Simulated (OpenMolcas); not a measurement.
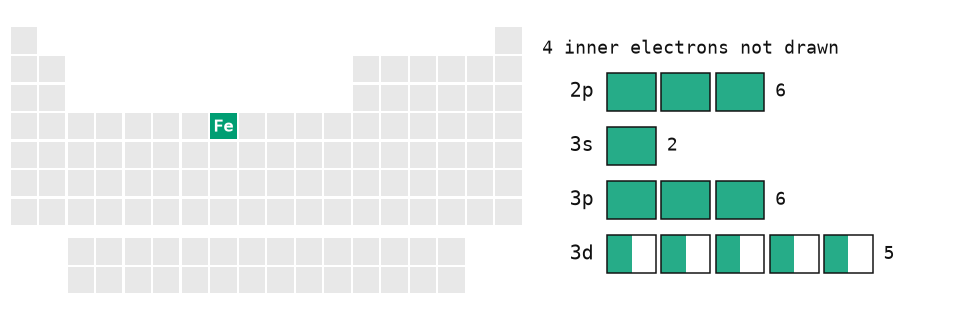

Left, the place of iron in the periodic table; right, the outer shells of the leading configuration of the lowest level: a box for each of the 2l + 1 orbitals, shaded by the share of the shell that is filled, with the electron count at the right.

Multiconfigurational calculation for Fe³⁺ (part 1 of 2)

System: Fe³⁺, among 3 point charges of −2.5 e at 1.89 Å, trigonal planar (D3h), whose field is part of the energies.
Method: state-averaged CASSCF, active space 5 electrons in the shell 3d, basis ANO-RCC-VDZP, DKH2 scalar Hamiltonian, spin-orbit coupling by RASSI with atomic mean-field integrals (OpenMolcas).

### Input
```
&GATEWAY
Coord
1

Fe 0.0 0.0 0.0
Basis=ANO-RCC-VDZP
Group=NoSym
NoMove
AngMom=0.0 0.0 0.0
AMFI
XField
3 Angstrom 0
1.890000 0.000000 0.000000 -2.500000
-0.945000 1.636788 0.000000 -2.500000
-0.945000 -1.636788 0.000000 -2.500000
&SEWARD
&RASSCF
FileOrb=start.orb
Symmetry=1
Spin=6
nActEl=5 0 0
Inactive=9
Ras2=5
CIRoot=1 1 1
SDav=1
CIMx=300
Iter=120 100
PrWF=0.3
OrbListing=Nothing
MaxOrb=0
>>> COPY $Project.JobIph JOB001
&RASSCF
FileOrb=start.orb
Symmetry=1
Spin=4
nActEl=5 0 0
Inactive=9
Ras2=5
CIRoot=24 24 1
SDav=24
CIMx=300
Iter=120 100
PrWF=0.3
OrbListing=Nothing
MaxOrb=0
>>> COPY $Project.JobIph JOB002
&RASSCF
FileOrb=start.orb
Symmetry=1
Spin=2
nActEl=5 0 0
Inactive=9
Ras2=5
CIRoot=75 75 1
SDav=75
CIMx=300
Iter=120 100
PrWF=0.3
OrbListing=Nothing
MaxOrb=0
>>> COPY $Project.JobIph JOB003
&RASSI
NrOfJobIphs=3 1 24 75
1
1 2 3 4 5 6 7 8 9 10 11 12 13 14 15 16 17 18 19 20 21 22 23 24
1 2 3 4 5 6 7 8 9 10 11 12 13 14 15 16 17 18 19 20 21 22 23 24 25 26 27
28 29 30 31 32 33 34 35 36 37 38 39 40 41 42 43 44 45 46 47 48 49 50 51
52 53 54 55 56 57 58 59 60 61 62 63 64 65 66 67 68 69 70 71 72 73 74 75
IphNames
JOB001
JOB002
JOB003
EJob
SpinOrbit
DIPRint=1.0
SOCoupling=1000.0
Subsets=2
Property=9
'ANGMOM' 1 'ANGMOM' 2 'ANGMOM' 3 'MLTPL  1' 1 'MLTPL  1' 2 'MLTPL  1' 3
'AMFI' 1 'AMFI' 2 'AMFI' 3
SOProperty=3
'ANGMOM' 1 'ANGMOM' 2 'ANGMOM' 3
```

The file start.orb holds starting orbitals from an earlier step. A driver script formed the levels outside the program, from RASSI's spin-orbit matrix and the active-space energies, averaged over the components of each term or state.

Command:
```bash
OMP_NUM_THREADS=1 MOLCAS_MEM=1689 MOLCAS_PROJECT=a pymolcas a.inp > a.log  # once for each step of the input, in one work folder
```

### Log (extracts)
```
--- SEWARD ---
Basis set label: FE.ANO-RCC...5S4P2D1F.

      Electronic valence basis set:
      ------------------
      Associated Effective Charge  26.000000 au
      Associated Actual Charge     26.000000 au
      Nuclear Model: Point charge

      Shell  nPrim  nBasis  Cartesian Spherical Contaminant
         s      21       5        X
         p      15       4        X
         d      10       2                 X
         f       6       1                 X
                  Relativistic Douglas-Kroll-Hess integrals:
                    - DKH order of Hamiltonian: 2
                    - DKH order of Properties : 0
                  Atomic mean-field integrals
--- RASSCF ---
Wave function specifications:
      -----------------------------

      Number of closed shell electrons          18
      Number of electrons in active shells       5
      Max number of holes in RAS1 space          0
      Max nr of electrons in RAS3 space          0
      Number of inactive orbitals                9
      Number of active orbitals                  5
      Number of secondary orbitals              20
      Spin quantum number                      2.5
      State symmetry                             1
Orbital specifications:
      -----------------------

      Symmetry species                           1
                                                 a
      Frozen orbitals                            0
      Inactive orbitals                          9
      Active orbitals                            5
      RAS1 orbitals                              0
      RAS2 orbitals                              5
      RAS3 orbitals                              0
      Secondary orbitals                        20
      Deleted orbitals                           0
      Number of basis functions                 34
      Number of CSFs                             1
      Number of root(s) required                 1
      Iter CI   SX   CI       RASSCF       Energy    max ROT     max BLB   max BLB  Level Ln srch  Step   QN
          iter iter root      energy       change     param      element    value   shift minimum  type update
 Nr of preliminary CI iterations:   1
      Total energies have been shifted. Add                -1000.00 au
        1   1    8    1  -275.49882061    0.00E+00  -1.96E-01*   8  21 1 -4.00E-01*  0.00   0.00    SX    NO
        2   1    8    1  -275.75316444   -2.54E-01* -6.74E-02    9  22 1  2.87E-01*  0.28   0.00    SX    NO
        3   1    8    1  -275.78440161   -3.12E-02*  3.51E-02    8  21 1 -8.90E-02*  0.11   0.00    SX    NO
        4   1    8    1  -275.78933186   -4.93E-03* -2.00E-02    9  22 1  5.59E-02*  0.20   0.00    SX    NO
        5   1    8    1  -275.79104266   -1.71E-03* -6.58E-03    8  21 1 -2.94E-02*  0.15   0.65    QN   YES
        6   1    6    1  -275.79174109   -6.98E-04*  3.88E-04    7  20 1 -6.91E-04*  0.16   1.02    QN   YES
        7   1    5    1  -275.79174149   -4.03E-07* -1.79E-04   12  16 1  1.06E-04*  0.16   0.93    QN   YES
        8   1    5    1  -275.79174152   -3.05E-08*  1.53E-05    9  22 1  3.25E-05   0.16   0.96    QN   YES
        9   1    4    1  -275.79174152   -1.81E-09   3.82E-06    8  10 1 -7.59E-06   0.16   1.17    QN   YES
      Convergence after  9 iterations
       10   1    4    1  -275.79174152   -7.44E-11   3.82E-06   12  25 1  8.09E-07   0.16   1.17    QN   YES
      Natural orbitals and occupation numbers for root  1
      sym 1:   1.000000   1.000000   1.000000   1.000000   1.000000
::    RASSCF root number  1 Total energy:  -1275.79174152
--- RASSCF ---
Wave function specifications:
      -----------------------------

      Number of closed shell electrons          18
      Number of electrons in active shells       5
      Max number of holes in RAS1 space          0
      Max nr of electrons in RAS3 space          0
      Number of inactive orbitals                9
      Number of active orbitals                  5
      Number of secondary orbitals              20
      Spin quantum number                      1.5
      State symmetry                             1
Orbital specifications:
      -----------------------

      Symmetry species                           1
                                                 a
      Frozen orbitals                            0
      Inactive orbitals                          9
      Active orbitals                            5
      RAS1 orbitals                              0
      RAS2 orbitals                              5
      RAS3 orbitals                              0
      Secondary orbitals                        20
      Deleted orbitals                           0
      Number of basis functions                 34
      Number of CSFs                            24
      Number of root(s) required                24
      Iter CI   SX   CI       RASSCF       Energy    max ROT     max BLB   max BLB  Level Ln srch  Step   QN
          iter iter root      energy       change     param      element    value   shift minimum  type update
 Nr of preliminary CI iterations:   1
      Total energies have been shifted. Add                -1000.00 au
        1   1    7    0  -275.57628316    0.00E+00   1.68E-02   14  27 1 -2.43E-02*  0.15   0.00    SX    NO
        2   1    8    0  -275.57758233   -1.30E-03* -6.47E-03    9  21 1 -2.46E-02*  0.12   0.00    SX    NO
        3   1    7    0  -275.57779531   -2.13E-04* -4.59E-03    7  22 1  1.03E-02*  0.14   0.00    SX    NO
        4   1    7    0  -275.57786534   -7.00E-05* -2.55E-03    7  22 1 -6.81E-03*  0.13   0.00    SX    NO
        5   1    7    0  -275.57788904   -2.37E-05* -9.69E-04    7  22 1  3.91E-03*  0.13   0.63    QN   YES
        6   1    4    0  -275.57790204   -1.30E-05* -1.24E-05   12  25 1 -2.04E-05   0.13   1.01    QN   YES
        7   1    3    0  -275.57790204   -9.26E-10   4.14E-06    8  20 1 -3.85E-06   0.13   1.02    QN   YES
      Convergence after  7 iterations
        8   1    3    0  -275.57790204   -2.14E-11   4.14E-06   12  16 1  6.96E-07   0.13   1.02    QN   YES
      Natural orbitals and occupation numbers for root  1
      sym 1:   0.411944   1.000000   1.588058   1.000000   0.999999
      Natural orbitals and occupation numbers for root  2
      sym 1:   1.000000   1.000000   1.588057   1.000000   0.411943
      Natural orbitals and occupation numbers for root  3
      sym 1:   0.687078   1.312922   1.000000   1.312922   0.687078
::    RASSCF root number  1 Total energy:  -1275.63952839
::    RASSCF root number  2 Total energy:  -1275.63952839
::    RASSCF root number  3 Total energy:  -1275.63801065
::    RASSCF root number  4 Total energy:  -1275.63792443
::    RASSCF root number  5 Total energy:  -1275.63090721
::    RASSCF root number  6 Total energy:  -1275.63090721
::    RASSCF root number  7 Total energy:  -1275.62529582
::    RASSCF root number  8 Total energy:  -1275.62103570
::    RASSCF root number  9 Total energy:  -1275.62103570
::    RASSCF root number 10 Total energy:  -1275.62006421
::    RASSCF root number 11 Total energy:  -1275.62006421
::    RASSCF root number 12 Total energy:  -1275.59816929
::    RASSCF root number 13 Total energy:  -1275.59816929
::    RASSCF root number 14 Total energy:  -1275.59425084
::    RASSCF root number 15 Total energy:  -1275.57955191
::    RASSCF root number 16 Total energy:  -1275.56692198
::    RASSCF root number 17 Total energy:  -1275.56692198
::    RASSCF root number 18 Total energy:  -1275.50982663
::    RASSCF root number 19 Total energy:  -1275.49426837
::    RASSCF root number 20 Total energy:  -1275.49426837
::    RASSCF root number 21 Total energy:  -1275.49107653
::    RASSCF root number 22 Total energy:  -1275.49106642
::    RASSCF root number 23 Total energy:  -1275.48042774
::    RASSCF root number 24 Total energy:  -1275.48042774
--- RASSCF ---
Wave function specifications:
      -----------------------------

      Number of closed shell electrons          18
      Number of electrons in active shells       5
      Max number of holes in RAS1 space          0
      Max nr of electrons in RAS3 space          0
      Number of inactive orbitals                9
      Number of active orbitals                  5
      Number of secondary orbitals              20
      Spin quantum number                      0.5
      State symmetry                             1
Orbital specifications:
      -----------------------

      Symmetry species                           1
                                                 a
      Frozen orbitals                            0
      Inactive orbitals                          9
      Active orbitals                            5
      RAS1 orbitals                              0
      RAS2 orbitals                              5
      RAS3 orbitals                              0
      Secondary orbitals                        20
      Deleted orbitals                           0
      Number of basis functions                 34
      Number of CSFs                            75
      Number of root(s) required                75
      Iter CI   SX   CI       RASSCF       Energy    max ROT     max BLB   max BLB  Level Ln srch  Step   QN
          iter iter root      energy       change     param      element    value   shift minimum  type update
 Nr of preliminary CI iterations:   1
      Total energies have been shifted. Add                -1000.00 au
        1   1    7    0  -275.45057520    0.00E+00  -1.00E-02   10  23 1 -1.48E-02*  0.12   0.00    SX    NO
        2   1    7    0  -275.45103742   -4.62E-04*  4.11E-03    8  20 1 -1.53E-02*  0.10   0.00    SX    NO
        3   1    7    0  -275.45111963   -8.22E-05*  2.85E-03    7  22 1  6.87E-03*  0.11   0.00    SX    NO
        4   1    7    0  -275.45114877   -2.91E-05*  1.69E-03    7  22 1 -4.63E-03*  0.11   0.00    SX    NO
        5   1    7    0  -275.45115949   -1.07E-05*  6.47E-04    7  22 1  2.77E-03*  0.11   0.62    QN   YES
        6   1    4    0  -275.45116604   -6.55E-06* -4.20E-06   10  23 1 -8.48E-06   0.11   1.00    QN   YES
        7   1    3    0  -275.45116604   -2.32E-10   1.06E-06    9  21 1 -1.89E-06   0.11   1.05    QN   YES
      Convergence after  7 iterations
        8   1    3    0  -275.45116604   -2.05E-12   1.06E-06    8  20 1 -2.41E-07   0.11   1.05    QN   YES
      Natural orbitals and occupation numbers for root  1
      sym 1:   0.766000   1.166904   1.134193   1.166904   0.766000
      Natural orbitals and occupation numbers for root  2
      sym 1:   0.780837   1.226598   1.127532   1.098629   0.766405
      Natural orbitals and occupation numbers for root  3
      sym 1:   0.781231   1.226598   1.098611   1.127532   0.766029
::    RASSCF root number  1 Total energy:  -1275.56191093
::    RASSCF root number  2 Total energy:  -1275.56143039
::    RASSCF root number  3 Total energy:  -1275.56143039
::    RASSCF root number  4 Total energy:  -1275.56127562
::    RASSCF root number  5 Total energy:  -1275.56124034
::    RASSCF root number  6 Total energy:  -1275.56084464
::    RASSCF root number  7 Total energy:  -1275.56084464
::    RASSCF root number  8 Total energy:  -1275.56057428
::    RASSCF root number  9 Total energy:  -1275.56057428
::    RASSCF root number 10 Total energy:  -1275.55423498
::    RASSCF root number 11 Total energy:  -1275.55423498
::    RASSCF root number 12 Total energy:  -1275.55093227
::    RASSCF root number 13 Total energy:  -1275.55093218
::    RASSCF root number 14 Total energy:  -1275.53683085
::    RASSCF root number 15 Total energy:  -1275.53683085
::    RASSCF root number 16 Total energy:  -1275.53448561
::    RASSCF root number 17 Total energy:  -1275.53419808
::    RASSCF root number 18 Total energy:  -1275.53409307
::    RASSCF root number 19 Total energy:  -1275.53409307
::    RASSCF root number 20 Total energy:  -1275.53407961
::    RASSCF root number 21 Total energy:  -1275.52733670
::    RASSCF root number 22 Total energy:  -1275.52733670
::    RASSCF root number 23 Total energy:  -1275.52663741
::    RASSCF root number 24 Total energy:  -1275.52663741
::    RASSCF root number 25 Total energy:  -1275.52629847
::    RASSCF root number 26 Total energy:  -1275.52568218
::    RASSCF root number 27 Total energy:  -1275.52568218
::    RASSCF root number 28 Total energy:  -1275.52010316
::    RASSCF root number 29 Total energy:  -1275.52005600
::    RASSCF root number 30 Total energy:  -1275.51089353
```

(Continued in part 2.) Outcome of the run: converged.

Cost: the OpenMolcas run behind this took 22 s of wall time on one thread of Arm Neoverse V2. The host was shared, so the time is rough.
